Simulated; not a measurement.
## Br_O in SnO2 (P4_2/mnm): charge-transition levels and formation energies

Charge states of Br_O in SnO2 (P4_2/mnm), set against the band edges. Model: a cell of 72 host atoms with 1 O taken out and 1 Br put in.

Method: place-levels on PBEsol runs: charge-transition levels and formation energies with image-charge correction and potential alignment at the atomic sites; PAW set soft_1.

**Measured values to reproduce.**

For SnO2, rutile (undoped SnO2, literature value), “Effect of Cu F Co-doping on the Properties of AgSnO2 Contact” (2019, pmc:6679235) quotes earlier work: band gap (band gap of intrinsic SnO2, quoted experimental value) 3.6 eV [Literature value cited in passing in the theory part; measurement method, temperature and …].

Report form: the programs' logs are mostly left out.

### 1. The structure

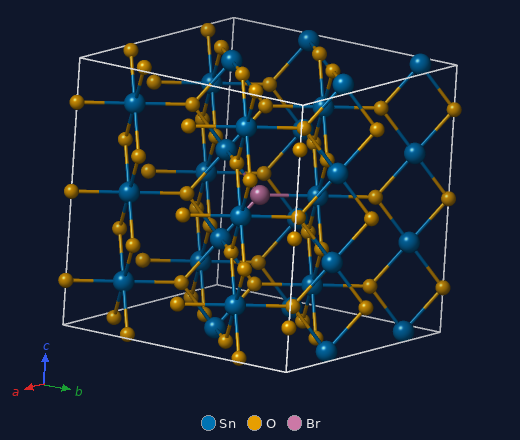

The cell as given, from a free direction (tin blue, oxygen orange, bromine pink). Bonds to atoms that aren't drawn are left out. Some periodic images of atoms are drawn too.

The cell holds 72 atoms: 24 Sn, 47 O and 1 Br. Cell: a = 9.537 Å, b = 9.538 Å, c = 9.634 Å, α = 90.0°, β = 90.0°, γ = 90.0°. It derives from SnO2 (space group P4_2/mnm). Nearest the centre at fractional (0.403, 0.597, 0.500): Br28 at 0.00 Å, Sn25 at 2.07 Å, Sn68 at 2.07 Å, Sn62 at 2.07 Å, O47 at 2.61 Å, O69 at 2.92 Å, O63 at 2.92 Å, O33 at 2.92 Å.

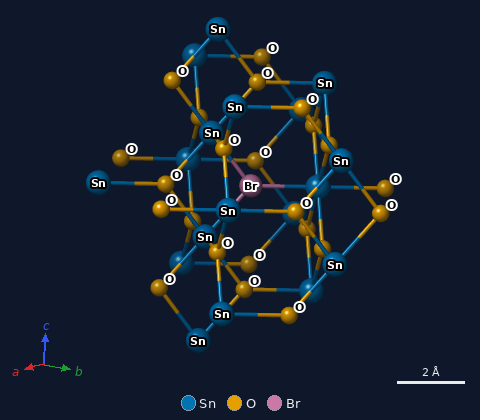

The atoms within 5 Å of the centre.

As a file:

Known beforehand: the electronic dielectric constant, (4.60, 4.60, 4.91), and the static one, (13.48, 13.48, 10.41), from a response run on this crystal (DFPT, PBEsol) at that run's own cell.

The cell's shortest repeat is 9.5 Å.

### 2. What was run first

A transition level is the Fermi level at which two charge states cost the same, so each charge needs its own total energy, at its own relaxed structure.

Random displacements of about 0.05 Å break the site symmetry at the start, so that the relaxation can reach a distorted minimum if there is one. Forces are taken at one point at (¼, ¼, ¼). The cell holds 1 electron fewer than the neutral one, with a uniform background that keeps it neutral on the whole.

The sampling was tested on the host first: at the k-points planned (1x1x1 shifted 0.25 0.25 0.25) its energy lies 0.000 eV an atom from the dense-mesh value, under the bound of 0.02 eV set for this test; that bounds the host's error, not the defect's.

One of the inputs; charge, spin and start change from state to state.

qp1.relax/input.yaml

```yaml
crystal:
  lattice:
    - [4.76829321, 0.0, 0.0]
    - [0.0, 4.76893569, 0.0]
    - [0.0, 0.0, 3.21137958]
  atoms:
    - { symbol: Sn, position: [0.5, 0.5, 0.5] }
    - { symbol: Sn, position: [0.0, 0.0, 0.0] }
    - { symbol: O, position: [0.3062512, 0.30634092, 0.0] }
    - { symbol: O, position: [0.8062512, 0.19365908, 0.5] }
    - { symbol: O, position: [0.1937488, 0.80634092, 0.5] }
    - { symbol: O, position: [0.6937488, 0.69365908, 0.0] }
  supercell: [2, 2, 3]
  defects: [{ substitution: { at: 27, symbol: Br } }]
total_charge: 1
basis:
  ecutwfc: 420
  xc_grid: 2
hamiltonian:
  xc: pbesol
  pseudopotentials: { kind: paw, paw: { folder: soft_1 }, xc_functional: pbe }
kpoints:
  mp_grid: { grid: [1, 1, 1], shift: [0.25, 0.25, 0.25] }
scf:
  occupations: { method: fixed }
  max_iter: 60
output:
  forces: true
  charged_corrections: { epsilon: [4.6, 4.6, 4.91], static_epsilon: [13.48, 13.48, 10.41] }
relax:
  f_tol: 0.02
  max_steps: 80
  random_displacement: { amplitude: 0.05, seed: 1448 }
checkpoint:
  write: "../qp1.relax.run"
  compress: false
  write_wavefunctions: true
  write_every: 100000
```

On the command line:

```
$ dft run input.yaml --threads 4 --pin off --max-ram 7536MiB --backend cpu --events-out ev --progress --plain --runs-dir out
```

Defect states can disperse in a cell of this size, so the energy is taken again at a 2×2×2 shifted mesh, on the relaxed structure.

The run of this state that the levels use, under PBEsol:

qp1.point/input.yaml

```yaml
crystal:
  checkpoint: "../qp1.relax.run"
  host: checkpoint
total_charge: 1
basis:
  ecutwfc: 420
  xc_grid: 2
hamiltonian:
  xc: pbesol
  pseudopotentials: { kind: paw, paw: { folder: soft_1 }, xc_functional: pbe }
kpoints:
  mp_grid: { grid: [2, 2, 2], shift: [0.5, 0.5, 0.5] }
scf:
  occupations: { method: fermi_dirac, width: 0.01 }
  max_iter: 60
output:
  forces: true
  eigenvalues: true
  charged_corrections:
    epsilon: [4.6, 4.6, 4.91]
    static_epsilon: [13.48, 13.48, 10.41]
    defect_position: [0.403126, 0.59683, 0.5]
  eigenstates: { localisation: true }
  populations: true
  band_densities: [{ bands: [v1, v1] }, { bands: [c1, c1] }]
  write_density: true
  write_potential: true
  volumetric_format: npy
checkpoint:
  read: "../qp1.relax.run"
  write: "../qp1.point.run"
  compress: false
  write_wavefunctions: false
  write_every: 100000
```

Relaxations under PBEsol at one point at (¼, ¼, ¼); times on 4 threads of Intel Xeon Platinum 8223CL at 3.00GHz (Skylake/Cascade Lake), shared host:

```
charge  moment (μB)  occupations    outcome  steps  largest displacement against the far atoms (Å)     time
     0            1        fixed  converged      8                                            0.51  2.9 min
    +1            0        fixed  converged      8                                            0.53     93 s
```

Single points under PBEsol at a 2×2×2 shifted mesh; times on 4 threads of Intel Xeon Platinum 8223CL at 3.00GHz (Skylake/Cascade Lake), shared host:

```
charge  moment (μB)  occupations    outcome     time
     0            1  fermi-dirac  converged  3.3 min
    +1            0  fermi-dirac  converged     85 s
```

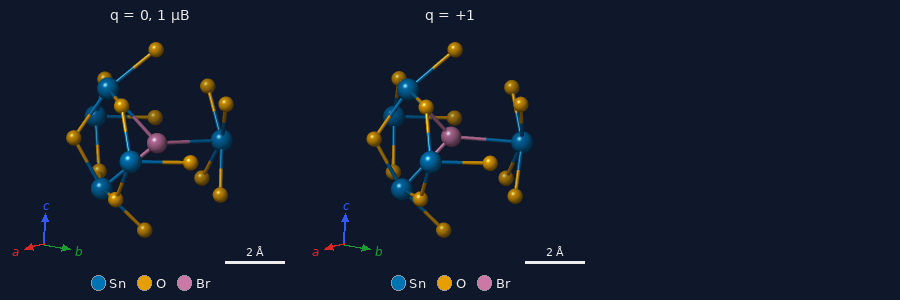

The structures near the centre after relaxation with PBEsol, by charge.

Distances (Å) from Br28 to the nearest atoms after relaxation with PBEsol:

```
charge  moment (μB)       1.       2.       3.      4.      5.      6.
     0            1  Sn 2.43  Sn 2.50  Sn 2.50  O 2.78  O 2.78  O 2.79
    +1            0  Sn 2.44  Sn 2.50  Sn 2.50  O 2.77  O 2.77  O 2.78
```

### 3. Levels against the band edges, PBEsol

A charged cell interacts with its images and the background, and its potential has another zero than the host's. place-levels removes the first by a point-charge model, screened by the static dielectric constant since the ions have relaxed around the charge, and the second by comparing potentials at atoms far from the defect.

The host is a run of the defect-free crystal in the same cutoffs, grids and k-points, so that basis and sampling errors cancel in part in the differences. The host is run in a cell of 6 atoms on a matching mesh. Its band edges are searched through the zone by a band path, so the gap is smaller than, or equal to, that on the mesh. Chemical potentials are energies per atom of O (O2 molecule) and Br (solid Br2 (Cmce)), run with the same functional and cutoff.

levels.point.yaml

```yaml
host:
  run: host.point.run
states: [q0_M1.point.run, qp1.point.run]
geometry_from:
  q0_M1.point.run: q0_M1.relax.run
  qp1.point.run: qp1.relax.run
  host.point.run: host.relax.run
chemical_potentials:
  O:
    energy: -558.291301
    dataset: <sha256 of the dataset>
  Br:
    energy: -2736.484622
    dataset: "<sha256 of the dataset>"
epsilon: [4.6, 4.6, 4.91]
static_epsilon: [13.48, 13.48, 10.41]
vertical:
  - { from: qp1.point.run, to: qp1.point_neutral.run }
```

On the command line:

```
$ dft place-levels levels.point.yaml -- --threads 4 --pin off --max-ram 7536MiB
```

It took 0.26 s on 4 threads of Intel Xeon Platinum 8223CL at 3.00GHz (Skylake/Cascade Lake), shared host.

Under PBEsol the gap is 0.92 eV, (+1/0) 0.93 (outside the gap) (with band filling) eV.

Levels between the charges placed, in eV above the valence top:

```
        gap (eV)  (+1/0)
PBEsol      0.92    0.93
```

Corrections by state:

```
charge  moment (μB)  image terms and alignment (eV)  band filling (eV)                                  ε used  over the lowest of its charge, as the program ranks them, band filling apart (eV)
    +1          0.0                           0.387                  -  principal values (10.41, 13.48, 13.48)                                                                              0.000
     0          1.0                           0.000             -0.976                                       -                                                                              0.000
```

The charged structures listed were also run neutral, and place-levels reads from each pair, by the potential or the spins, how wide the charge is by which they differ; that can be the carrier of either run.

```
charge  rms radius (Å)  spread where it is widest against the cell (Å)  wide from (Å)  reading
    +1             7.0                                            4.16           1.65     wide
```

The neutral runs of these pairs need not share the spin of the lowest neutral state, and very wide values only mean spread over the cell.

From the program's caveats on the states, each cut to its opening words:

- charge +1: it parts from the run at its places by a charge that spreads by about 4.2 Å along one vector (1.7 Å or more is wide), by its potential at epsilon [4.6, 4.6, [...]
- charge +1: its displacements don't fall off away from the defect: farther atoms stand 0.07 Å off the host's places
- charge 0 (1 μB): a band-filling correction moves a carrier to the host's band edge, which changes its energy by -0.976 eV
- charge 0 (1 μB): its displacements don't fall off away from the defect: farther atoms stand 0.072 Å off the host's places

The host's formation energy from the elements is -1.738 eV per atom; it sets how far the chemical potentials can move.

Limit set by the element alone; other compounds of these elements are not counted. Chemical potentials from the elements' reference states: O 0.00 eV, Sn -5.21 eV, Br 0.00 eV. Formation energies (O-rich), with the Fermi level at the valence top and at the conduction bottom (gap 0.92 eV):

```
charge  at valence top (eV)  at conduction bottom (eV)  correction included (eV)
    +1                 3.49                       4.41                      0.39
     0                 4.42                       4.42                     -0.98
```

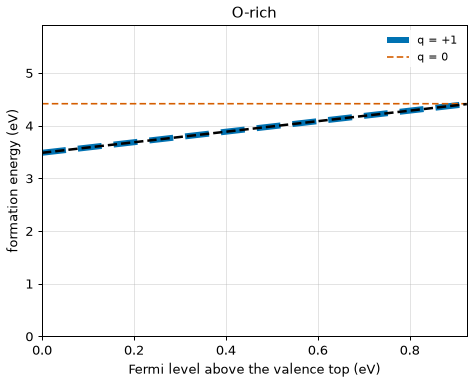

Formation energy against Fermi level; the thick line follows the lowest charge state.

Limit set by the element alone; other compounds of these elements are not counted. Chemical potentials from the elements' reference states: Sn 0.00 eV, O -2.61 eV, Br 0.00 eV. Formation energies (Sn-rich), with the Fermi level at the valence top and at the conduction bottom (gap 0.92 eV):

```
charge  at valence top (eV)  at conduction bottom (eV)  correction included (eV)
    +1                 0.88                       1.80                      0.39
     0                 1.81                       1.81                     -0.98
```

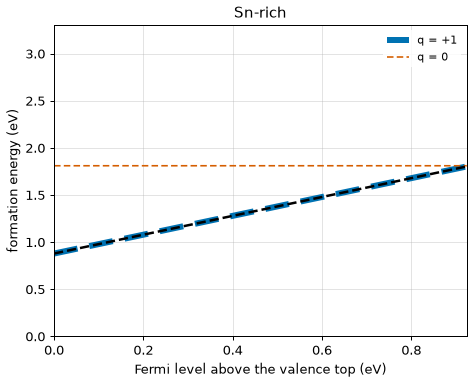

Formation energy against Fermi level; the thick line follows the lowest charge state.

The charge transition levels (eV, zero at the valence-band top of the host):

```
      conduction bottom  valence top
Br_O               0.92         0.00
```

```
       level  energy (eV)
Br_O  (+1/0)         0.93
```

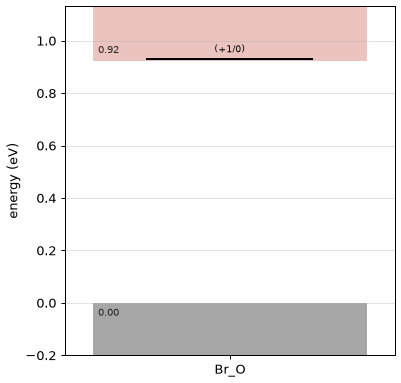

Charge transition levels. Shaded: valence and conduction bands.

### 4. Effect of the sampling

The relaxations' own energies give the levels at their sampling, for comparison.

levels.relax_mesh.yaml

```yaml
host:
  run: host.relax.run
states: [q0_M1.relax.run, qp1.relax.run]
chemical_potentials:
  O:
    energy: -558.291301
    dataset: <sha256 of the dataset>
  Br:
    energy: -2736.484622
    dataset: "<sha256 of the dataset>"
```

On the command line:

```
$ dft place-levels levels.relax_mesh.yaml -- --threads 4 --pin off --max-ram 7536MiB
```

Run time: 0.1 s. Hardware: 4 threads.

Levels between neighbouring charges, in eV above the valence top:

```
                        gap (eV)  (+1/0)
one point at (¼, ¼, ¼)      0.92    0.93
  a 2×2×2 shifted mesh      0.92    0.93
```

Going from one point at (¼, ¼, ¼) to a 2×2×2 shifted mesh moves formation energies against the elements by up to 0.00 eV; band-filling terms, which differ between samplings, are in these energies.

### 5. Placing the levels, r2SCAN

r2SCAN on the same structure is run to see how far the result rests on the functional, though not on the errors that semilocal functionals share; the sampling changes too, to one point at (¼, ¼, ¼), so differences hold both changes.

qp1.r2scan/input.yaml

```yaml
crystal:
  checkpoint: "../qp1.relax.run"
  host: checkpoint
total_charge: 1
basis:
  ecutwfc: 500
  xc_grid: 2
hamiltonian:
  xc: r2scan
  pseudopotentials: { kind: paw, paw: { folder: soft_1 } }
kpoints:
  mp_grid: { grid: [1, 1, 1], shift: [0.25, 0.25, 0.25] }
scf:
  occupations: { method: fermi_dirac, width: 0.01 }
  max_iter: 60
output:
  forces: true
  eigenvalues: true
  charged_corrections:
    epsilon: [4.6, 4.6, 4.91]
    static_epsilon: [13.48, 13.48, 10.41]
    defect_position: [0.403126, 0.59683, 0.5]
checkpoint:
  write: "../qp1.r2scan.run"
  compress: false
  write_wavefunctions: false
  write_every: 100000
```

Run time: 30 s. Hardware: 4 threads; peak memory 2.6 GiB; 1.9 min of CPU time.

levels.r2scan.yaml

```yaml
host:
  run: host.r2scan.run
states: [q0_M1.r2scan.run, qp1.r2scan.run]
geometry_from:
  q0_M1.r2scan.run: q0_M1.relax.run
  qp1.r2scan.run: qp1.relax.run
  host.r2scan.run: host.relax.run
chemical_potentials:
  O:
    energy: -565.989614
    dataset: <sha256 of the dataset>
  Br:
    energy: -2792.869391
    dataset: "<sha256 of the dataset>"
```

On the command line:

```
$ dft place-levels levels.r2scan.yaml -- --threads 4 --pin off --max-ram 7536MiB
```

Elapsed: 0.18 s, on 4 threads.

Under r2SCAN the gap is 1.70 eV, (+1/0) 1.71 (outside the gap) (with band filling) eV.

### 6. Side by side

Levels between neighbouring charges, in eV above each run's own valence top:

```
                                        gap (eV)  (+1/0)  CPU time a state at this stage (restarts are quicker than cold starts)
            PBEsol, 2×2×2 shifted mesh      0.92    0.93                                                                 8.9 min
r2SCAN on PBEsol structures, (¼, ¼, ¼)      1.70    1.71                                                                 3.3 min
```

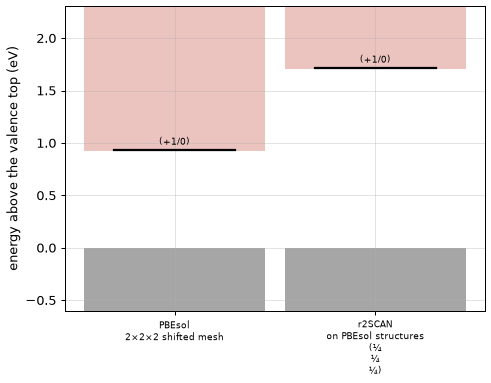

Levels between stable charges at each rung, each against its own band edges (shaded).

### 7. Summary of results

```json
{"gap of the host": "0.92 eV (PBEsol)", "level (plus 1/0)": "0.93 eV above the valence top, past the conduction bottom (1.91 eV above the valence top without the band-filling term)", "lowest of the charges placed, just above the valence top (0.02 eV)": "+1", "lowest of the charges placed, just below the conduction bottom (0.02 eV)": "+1", "lowest formation energy at mid-gap of the charges run, O-rich": "3.95 eV", "lowest formation energy at mid-gap of the charges run, Sn-rich": "1.34 eV"}
```

In words: Of the charges placed (0 and +1), +1 is the lowest from 0.02 eV above the valence top to 0.02 eV below the conduction bottom, a gap of 0.92 eV. Charges above +1 and below 0 were not placed, so these runs say nothing of levels that involve them. States placed: +1 at 0 μB; 0 at 1 μB. Other spin states or structures, where not listed, weren't placed. The program finds carriers beyond a band edge of the host and adds a band-filling term at charge 0 (-0.98 eV); steps to such a charge show no bound level, and a defect level inside a band would be read the same way. Br is taken at its element; compounds, which aren't counted here, bound the chemical potentials and would shift these formation energies. Going from one point at (¼, ¼, ¼) to a 2×2×2 shifted mesh moves formation energies against the elements by up to 0.00 eV; band-filling terms, which differ between samplings, are in these energies. Keep in mind: PBEsol makes the gap too small and tends to spread out bound carriers; where a gas molecule sets a chemical potential or the host's formation energy, its binding is uncorrected; spin–orbit coupling, which can matter with heavy atoms, is left out.

Comparison with the measured values:

```
                             quantity  measured           PBEsol           r2SCAN
band gap (least gap of the host) (eV)       3.6  0.92 (-2.68 eV)  1.70 (-1.90 eV)
```

Measured values from pmc:6679235 (2019).

**Verdict.** For the band gap, of the levels listed nearest comes r2SCAN (-1.90 eV) and farthest PBEsol (-2.68 eV). Local and semilocal functionals usually give gaps below the measured ones. Spin-orbit coupling, left out here, can change the gap with such heavy elements. Zero-point and thermal motion shift the measured gap.

[Logs are printed without paths, hosts, clocks, repeated set-up lines and the standing remarks that a program may print on its own settings, such as how far it seeks lower states.]

[Hosts, paths, dates, database ids (printed as entryN), source tags and the programs' standing remarks are cut or masked in the printed files.]

[Where a table of states has a column of steps, it counts the stored structures, which are thinned; the runs took as many ionic steps or more.]

[A defect's name tells the site on which it was built; relaxed atoms can leave that site.]

[For some hosts the program warned that the k-mesh of the response run may be too coarse for force constants and the static dielectric constant; such warnings are not shown here.]
